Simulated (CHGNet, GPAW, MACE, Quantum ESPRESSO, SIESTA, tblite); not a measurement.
# Quantum ESPRESSO on LaC2 with scattered vacancies (105 atoms): settings compared

How far do other settings of Quantum ESPRESSO move the forces in LaC2 with scattered vacancies (105 atoms)? One run of the same program serves as the yardstick.

Method: the method is named at each step, in Quantum ESPRESSO 7.5.

## 1. The starting structure

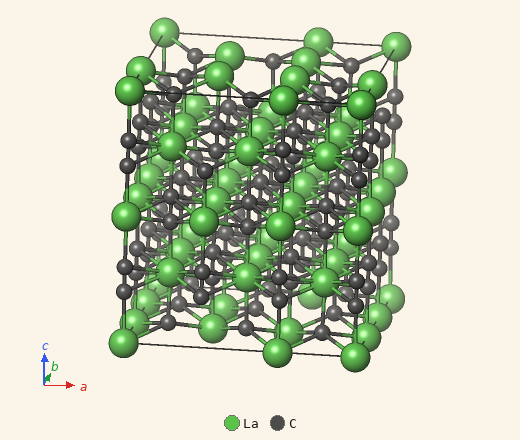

Start, viewed slightly off an axis; lanthanum green, carbon dark grey. Some periodic images of atoms are drawn too.

The cell holds 105 atoms: 35 La and 70 C. Its edges and angles: a = 11.802 Å, b = 11.802 Å, c = 13.144 Å, α = 90.0°, β = 90.0°, γ = 90.0°. It derives from LaC2 (I4/mmm (measured, COD)), repeated 3×3×2. I4/mmm (COD entry) LaC2 (cell 3.934, 3.934, 6.572, 90, 90, 90), 3 x 3 x 2 conventional cells, 1 La, 2 C removed at random; not relaxed, displaced by a Gaussian of 0.02 Å. Then every atom was moved at random, 0.02 Å r.m.s. a Cartesian component.

The yardstick, on the same geometry:

- method: Kohn-Sham DFT, PBE, SSSP efficiency 1.3.0 pseudopotentials, plane waves (Quantum ESPRESSO 7.5); sssp-pbe-1.3.0-efficiency, cutoffs 60/480 Ry, Γ point
- r.m.s. force component: 1.267 eV/Å
- longest force: 7.428 eV/Å
- pressure: 1.658 GPa
- time: 16 min on 4 MPI ranks of Arm Neoverse V2, shared host
- CPU time: 64 min

## 2. PBE, sssp-1.3.0-efficiency, 35/280 Ry

Method: Kohn-Sham DFT, PBE, SSSP efficiency 1.3.0 pseudopotentials, plane waves.

File pw.in:

```
&control
  calculation = 'scf'
  pseudo_dir = './pseudo'
  outdir = './tmp'
  disk_io = 'none'
  tprnfor = .true.
  tstress = .true.
/
&system
  ibrav = 0
  nat = 105
  ntyp = 2
  ecutwfc = 35
  ecutrho = 280
  nosym = .true.
  occupations = 'smearing'
  smearing = 'fd'
  degauss = 0.003675
/
&electrons
  conv_thr = 5.3e-07
  electron_maxstep = 100
  mixing_beta = 0.2
  mixing_mode = 'local-TF'
  diagonalization = 'david'
/
ATOMIC_SPECIES
La 138.905 La.upf
C 12.011 C.upf
CELL_PARAMETERS angstrom
11.80200 0.00000 0.00000
0.00000 11.80200 0.00000
0.00000 0.00000 13.14400
ATOMIC_POSITIONS crystal
La 0.00162 0.00128 0.99856
La 0.17071 0.16917 0.24982
C 0.99867 0.99958 0.20267
C 0.99916 0.99904 0.30038
C 0.16683 0.16930 0.45013
C 0.16679 0.17093 0.04973
La 0.00004 0.99851 0.50054
La 0.16392 0.16845 0.74932
C 0.00025 0.99857 0.70180
C 0.00152 0.00313 0.80062
C 0.16702 0.16802 0.95524
C 0.16563 0.16776 0.55069
La 0.99937 0.33057 0.00117
La 0.16370 0.50222 0.25163
C 0.99978 0.33358 0.20091
C 0.00174 0.33371 0.29591
C 0.16304 0.50039 0.45081
C 0.16526 0.49794 0.04804
La 0.00088 0.33474 0.49798
La 0.16472 0.49620 0.74818
C 0.99684 0.33188 0.70162
C 0.00188 0.33359 0.79824
C 0.16529 0.50318 0.94868
C 0.16179 0.49949 0.54776
La 0.99709 0.66380 0.00357
La 0.16625 0.83442 0.25198
C 0.00051 0.66290 0.19797
C 0.00226 0.66630 0.29670
C 0.16849 0.83599 0.44615
C 0.16511 0.83501 0.05255
La 0.99927 0.66218 0.49998
La 0.16519 0.83384 0.75211
C 0.99961 0.66671 0.70439
C 0.99749 0.66958 0.80146
C 0.16044 0.83217 0.95373
C 0.16803 0.83702 0.55170
La 0.50179 0.16780 0.24894
C 0.33147 0.99766 0.20105
C 0.33377 0.99763 0.30037
C 0.50082 0.16934 0.44877
C 0.50332 0.17178 0.04723
La 0.33501 0.00006 0.49909
La 0.49860 0.16923 0.74874
C 0.33468 0.99796 0.70021
C 0.50097 0.16309 0.95345
C 0.50355 0.16762 0.54621
La 0.33660 0.33625 0.99867
La 0.50250 0.50051 0.24724
C 0.32845 0.33159 0.20102
C 0.33018 0.33107 0.30175
C 0.50293 0.49851 0.45593
C 0.49636 0.49743 0.04864
La 0.33833 0.33131 0.50242
La 0.49517 0.49913 0.74900
C 0.33376 0.33028 0.70300
C 0.33462 0.33315 0.79685
[... 45 atom lines left out ...]
C 0.66556 0.66410 0.70126
C 0.66398 0.66386 0.79743
C 0.83353 0.83417 0.95207
C 0.83220 0.82912 0.54676
K_POINTS gamma
```

Launch:

```sh
$ OMP_NUM_THREADS=1 mpirun -np 4 pw.x -in pw.in > output.txt
```

What it wrote:

```text
Program PWSCF
     gamma-point specific algorithms are used
     one sub-group per band group will be used
     scalapack distributed-memory algorithm (size of sub-group:  2*  2 procs)
     Parallelization info
     sticks:   dense  smooth     PW     G-vecs:    dense   smooth      PW
     Min        2766    1379    342               244310    86368   10794
     Max        2767    1382    343               244318    86371   10801
     Sum       11065    5521   1369               977261   345477   43183
     bravais-lattice index     =            0
     lattice parameter (alat)  =      22.3025  a.u.
     unit-cell volume          =   12354.7901 (a.u.)^3
     number of atoms/cell      =          105
     number of atomic types    =            2
     number of electrons       =       665.00
     number of Kohn-Sham states=          400
     kinetic-energy cutoff     =      35.0000  Ry
     charge density cutoff     =     280.0000  Ry
     scf convergence threshold =      5.3E-07
     mixing beta               =       0.2000
     number of iterations used =            8  local-TF  mixing
     Exchange-correlation= SLA  PW   PBX  PBC
                           (   1   4   3   4   0   0   0)
     crystal axes: (cart. coord. in units of alat)
               a(1) = (   1.000000   0.000000   0.000000 )
               a(2) = (   0.000000   1.000000   0.000000 )
               a(3) = (   0.000000   0.000000   1.113710 )
     reciprocal axes: (cart. coord. in units 2 pi/alat)
               b(1) = (  1.000000  0.000000  0.000000 )
               b(2) = (  0.000000  1.000000  0.000000 )
               b(3) = (  0.000000  0.000000  0.897900 )
     PseudoPot. # 1 for La:
     Pseudo is Projector augmented-wave + core cor, Zval = 11.0
     PseudoPot. # 2 for C :
     Pseudo is Projector augmented-wave + core cor, Zval =  4.0
     atomic species   valence    mass     pseudopotential
     La               11.00   138.90500     La( 1.00)
     C                 4.00    12.01100     C ( 1.00)
     No symmetry found
   Cartesian axes
     number of k points=     1  Fermi-Dirac smearing, width (Ry)=  0.0037
                       cart. coord. in units 2pi/alat
        k(    1) = (   0.0000000   0.0000000   0.0000000), wk =   2.0000000
     Dense  grid:   488631 G-vectors     FFT dimensions: ( 120, 120, 135)
     Smooth grid:   172739 G-vectors     FFT dimensions: (  90,  90,  96)
     Check: negative core charge=   -0.000003
     Initial potential from superposition of free atoms
     starting charge     664.6986, renormalised to     665.0000
     negative rho (up, down):  2.185E-03 0.000E+00
     Starting wfcs are 1400 randomized atomic wfcs
     Self-consistent Calculation
     iteration #  1     ecut=    35.00 Ry     beta= 0.20
     negative rho (up, down):  3.597E-03 0.000E+00
     total energy              =  -17333.08237792 Ry
     estimated scf accuracy    <      19.70579203 Ry
     iteration #  2     ecut=    35.00 Ry     beta= 0.20
     negative rho (up, down):  1.295E-02 0.000E+00
     total energy              =  -17325.87408890 Ry
     estimated scf accuracy    <      15.02733645 Ry
     iteration #  3     ecut=    35.00 Ry     beta= 0.20
     negative rho (up, down):  7.611E-03 0.000E+00
     total energy              =  -17329.13282791 Ry
     estimated scf accuracy    <       4.79072904 Ry
     iteration #  4     ecut=    35.00 Ry     beta= 0.20
     negative rho (up, down):  1.036E-02 0.000E+00
     total energy              =  -17329.04504364 Ry
     estimated scf accuracy    <       2.81788696 Ry
     iteration #  5     ecut=    35.00 Ry     beta= 0.20
     negative rho (up, down):  1.271E-02 0.000E+00
     total energy              =  -17329.02697417 Ry
     estimated scf accuracy    <       0.85847803 Ry
     iteration #  6     ecut=    35.00 Ry     beta= 0.20
[...]
total energy              =  -17329.38662003 Ry
     estimated scf accuracy    <       0.48186428 Ry
[...]
c_bands:  4 eigenvalues not converged
[...]
c_bands:  5 eigenvalues not converged
[...]
c_bands:  2 eigenvalues not converged
[...]
c_bands:  1 eigenvalues not converged
[...]
total energy              =  -17329.36582053 Ry
[...]
iteration # 19     ecut=    35.00 Ry     beta= 0.20
[...]
total energy              =  -17329.36582192 Ry
     estimated scf accuracy    <       0.00000077 Ry
     iteration # 20     ecut=    35.00 Ry     beta= 0.20
[...]
total energy              =  -17329.36582252 Ry
     estimated scf accuracy    <       0.00000059 Ry
     iteration # 21     ecut=    35.00 Ry     beta= 0.20
     negative rho (up, down):  7.427E-03 0.000E+00
     End of self-consistent calculation
          k = 0.0000 0.0000 0.0000 ( 21592 PWs)   bands (ev):
   -22.6282 -22.4732 -22.4687 -22.4552 -22.4340 -22.4124 -22.4102 -22.3930
   -22.3896 -22.3880 -22.3806 -22.3784 -22.3777 -22.3724 -22.3606 -22.3401
   -22.3353 -22.3306 -22.3212 -22.3181 -22.3072 -22.2927 -22.2800 -22.2661
   -22.2455 -22.2322 -22.2202 -22.2134 -22.1952 -22.1907 -22.1893 -22.1709
   -22.1698 -22.1462 -22.0838  -7.2285  -7.2191  -7.1944  -7.1837  -7.1739
    -7.1340  -7.1243  -7.1146  -7.0512  -7.0432  -7.0312  -7.0179  -6.9989
[...]
11.6960  11.7202  11.7289  11.7489  11.7934  11.7990  11.8162  11.8256
    11.8380  11.8582  11.8704  11.8918  11.9020  11.9090  11.9420  11.9625
    12.0041  12.0263  12.0472  12.0631  12.0789  12.0840  12.1113  12.1290
     the Fermi energy is    10.1841 ev
!    total energy              =  -17329.36582255 Ry
     total all-electron energy =    -21372.852670 Ry
     estimated scf accuracy    <       0.00000032 Ry
     smearing contrib. (-TS)   =      -0.03990055 Ry
     internal energy E=F+TS    =  -17329.32592201 Ry
     The total energy is F=E-TS. E is the sum of the following terms:
     one-electron contribution =    -107.21653525 Ry
     hartree contribution      =     433.12174834 Ry
     xc contribution           =    -779.97950182 Ry
     ewald contribution        =   -2666.42754648 Ry
     one-center paw contrib.   =  -14208.82408680 Ry
     convergence has been achieved in  21 iterations
     negative rho (up, down):  7.427E-03 0.000E+00
     Forces acting on atoms (cartesian axes, Ry/au):
     atom    1 type  1   force =     0.02073535   -0.00217990    0.01127973
     atom    2 type  1   force =    -0.01035904   -0.01389868    0.00139581
     atom    3 type  2   force =     0.00631294    0.00257182   -0.02390411
     atom    4 type  2   force =     0.00511428    0.00180642    0.01791353
     atom    5 type  2   force =     0.00602380   -0.00871015    0.07073821
     atom    6 type  2   force =    -0.00608513    0.00337478    0.08513648
[...]
atom  103 type  2   force =    -0.00520553   -0.00293337    0.07678383
     atom  104 type  2   force =    -0.00440444   -0.00141603   -0.08205376
     atom  105 type  2   force =     0.00090619    0.00494989    0.07947653
     Total force =     0.883493     Total SCF correction =     0.001174
     Computing stress (Cartesian axis) and pressure
     negative rho (up, down):  7.427E-03 0.000E+00
          total   stress  (Ry/bohr**3)                   (kbar)     P=        7.71
   0.00002059   0.00000007   0.00000029            3.03        0.01        0.04
   0.00000007   0.00002138   0.00000851            0.01        3.14        1.25
   0.00000029   0.00000851   0.00011528            0.04        1.25       16.96
     Message from routine punch:
     Nothing written, as per user request (disk_io='none')
```

The job ended after 7.3 min (4 MPI ranks of Arm Neoverse V2, shared host; peak memory 6.2 GiB).

Banners, paths, timers and routine set-up lines are dropped from the logs unmarked, and long logs keep their key lines alone; longer cuts are marked.

Numbers from this run, and their distance from the reference:

```yaml
r_m_s_force_component: 1.28 eV/Å
r_m_s_difference_of_force_components: 19.06 meV/Å
longest_difference_of_force_vectors: 103.5 meV/Å
force_difference_over_r_m_s_force: 1.505 %
slope_of_forces_against_the_reference_s: 1.01
correlation_of_force_components: 0.9999
pressure: 0.771 GPa
pressure_difference: -0.887 GPa
energy_less_the_same_level_run_s: 17.33 meV/atom
r_m_s_force_difference_from_the_same_level_run: 19.06 meV/Å
```

This is a coarse setting, run to see what it loses.

Length of the force difference by element (eV/Å):

| element | atoms | mean | most |
| --- | --- | --- | --- |
| C | 70 | 0.034 | 0.10 |
| La | 35 | 0.0018 | 0.0035 |

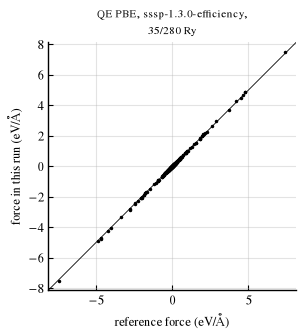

Force components against those of the reference; the line marks equality.

A closer look about La25, picked at random: 11 atoms, nearest first, numbered in the order of the input, with positions taken from that point.

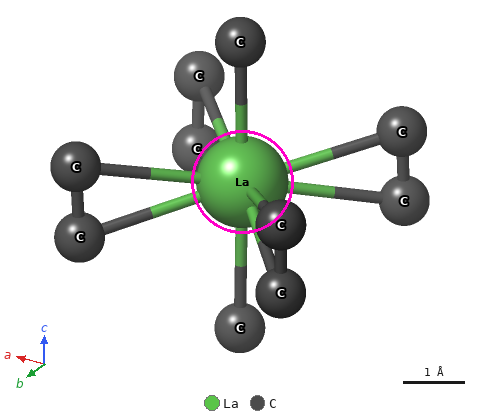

The atoms of the table, within 2.9 Å (arrows a, b, c point along x, y, z); some may hide others; the central atom is ringed.

| atom | x | y | z | distance (Å) | Fx | Fy | Fz (eV/Å) |
| --- | --- | --- | --- | --- | --- | --- | --- |
| La25 | 0.00 | 0.00 | 0.00 | 0.00 | 0.13 | 0.19 | -0.40 |
| C27 | 0.04 | -0.01 | 2.56 | 2.56 | -0.05 | 0.24 | 0.46 |
| C34 | 0.00 | 0.07 | -2.66 | 2.66 | 0.01 | -0.06 | 0.85 |
| C87 | -1.92 | -1.91 | 0.59 | 2.77 | -0.10 | -0.24 | 0.51 |
| C92 | -1.94 | -1.95 | -0.69 | 2.84 | 0.07 | 0.08 | -0.60 |
| C23 | 1.99 | -1.90 | -0.72 | 2.84 | 0.04 | -0.20 | 1.01 |
| C35 | 1.93 | 1.99 | -0.66 | 2.85 | 0.09 | -0.05 | 1.51 |
| C18 | 1.98 | -1.96 | 0.58 | 2.85 | -0.08 | 0.17 | -0.90 |
| C99 | -1.94 | 2.02 | 0.58 | 2.86 | 0.07 | 0.01 | 2.09 |
| C104 | -1.93 | 2.01 | -0.68 | 2.87 | -0.11 | -0.04 | -2.11 |
| C30 | 1.98 | 2.02 | 0.64 | 2.90 | -0.28 | -0.22 | -1.73 |

Forces lie 1.5 % from the reference's, at 0.46 times its CPU time.

The difference per atom is largest on C (0.034 eV/Å on average, against 0.0018 on La).

Within one program, basis, potentials and functional, energies share a zero. Each run against its twin at the usual cutoff or grid and solver:

| run | twin | Δ energy (meV/atom) | Δ force, r.m.s. (meV/Å) | CPU time over the twin's |
| --- | --- | --- | --- | --- |
| QE PBE, sssp-1.3.0-efficiency, 35/280 Ry | sssp-1.3.0-efficiency, 60/480 Ry | 17.3 | 19.1 | 0.46 |

## 3. Outcome

- force difference from the reference: QE PBE, sssp-1.3.0-efficiency, 35/280 Ry (coarse), 1.5 %
- its CPU time: 29 min

What this shows: Runs with settings chosen to be coarse differ by 1.5 % (QE PBE, sssp-1.3.0-efficiency, 35/280 Ry). One electronic-structure run takes under half the reference's CPU time: QE PBE, sssp-1.3.0-efficiency, 35/280 Ry, at 1.5 % in 29 min against 64 min. The reference's pressure holds the uncorrected Pulay stress of its 60 Ry basis, so small pressure differences, and their order, may be the reference's own error. The electron count is odd in QE PBE, sssp-1.3.0-efficiency, 60/480 Ry and QE PBE, sssp-1.3.0-efficiency, 35/280 Ry, and they have no spin polarisation, so the unpaired electron is spread evenly over both spins. The reference's pressure of 1.7 GPa belongs to a cell and atoms that aren't relaxed at this level. The runs have no spin polarisation, so any moments at edges, vacancies or dangling bonds can't form. The electronic-structure runs sample only Γ, in a cell whose shortest periodic width is 12 Å, which is coarse for a cell with partly filled levels. Spin–orbit coupling is left out, which matters for the levels of the heavy elements.

[Also dropped from logs without a mark: logging warnings of Python, and SIESTA's first energy breakdown and zero terms.]

[Logs are printed without paths, hosts, clocks, repeated set-up lines and the standing remarks that a program may print on its own settings, such as how far it seeks lower states.]

[Hosts, paths, dates, database ids (printed as entryN), source tags and the programs' standing remarks are cut or masked in the printed files.]
